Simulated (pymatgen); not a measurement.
# X-ray and neutron powder patterns of ZnInGaO₄

ZnInGaO₄, trigonal, space group R3m (No. 160), with a = 3.361 Å and c = 26.140 Å (computed by DFT). Both patterns were computed from this one structure by kinematic theory, for Cu Kα radiation (1.5418 Å) and neutrons of 1.494 Å (nuclear scattering alone). The axis d doesn’t depend on the wavelength, so lines of the same planes stand at the same place.

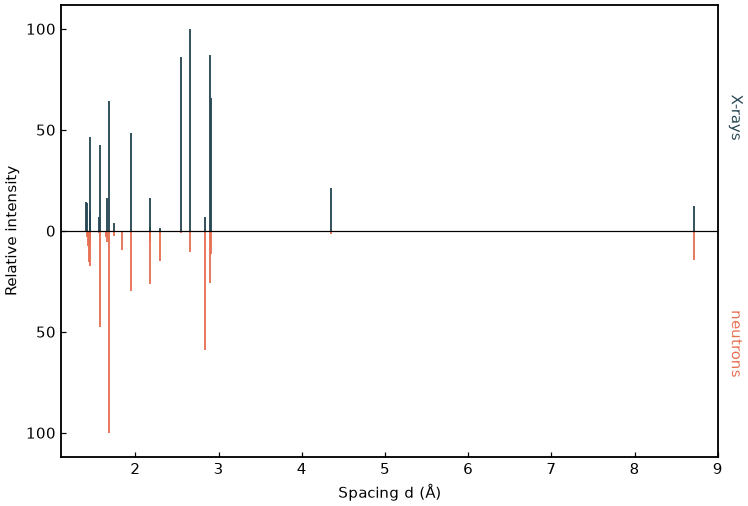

In the range that both cover, (104) (d = 2.659 Å) is the strongest line with X-rays and (110) (d = 1.680 Å) with neutrons. (012) goes from 7 % with X-rays to 59 % with neutrons. (104) goes from 100 % with X-rays to 10 % with neutrons. X-rays scatter from electrons, so In with 49 of them outweighs O with 8, and the atoms' scattering falls off towards small d. Neutrons scatter from nuclei, without such a fall-off, and with scattering lengths that have nothing to do with the number of electrons: 4.1 fm for In, 7.3 fm for Ga, 5.7 fm for Zn and 5.8 fm for O. The X-ray pattern was computed with the atoms at rest, the neutron pattern with B factors of 0.4 to 0.7 Å². Both patterns are scaled to their strongest line in the range shown, and some weak lines are left out. Whether ZnInGaO₄ takes this structure at room conditions isn't tested here.

Wall times of the underlying runs (pymatgen, ZnInGaO4), all on 1 thread of Arm Neoverse V1, shared host:

| run | wall time |
| --- | --- |
| X-ray powder pattern | 1.5 s |
| neutron powder pattern | 1.5 s |
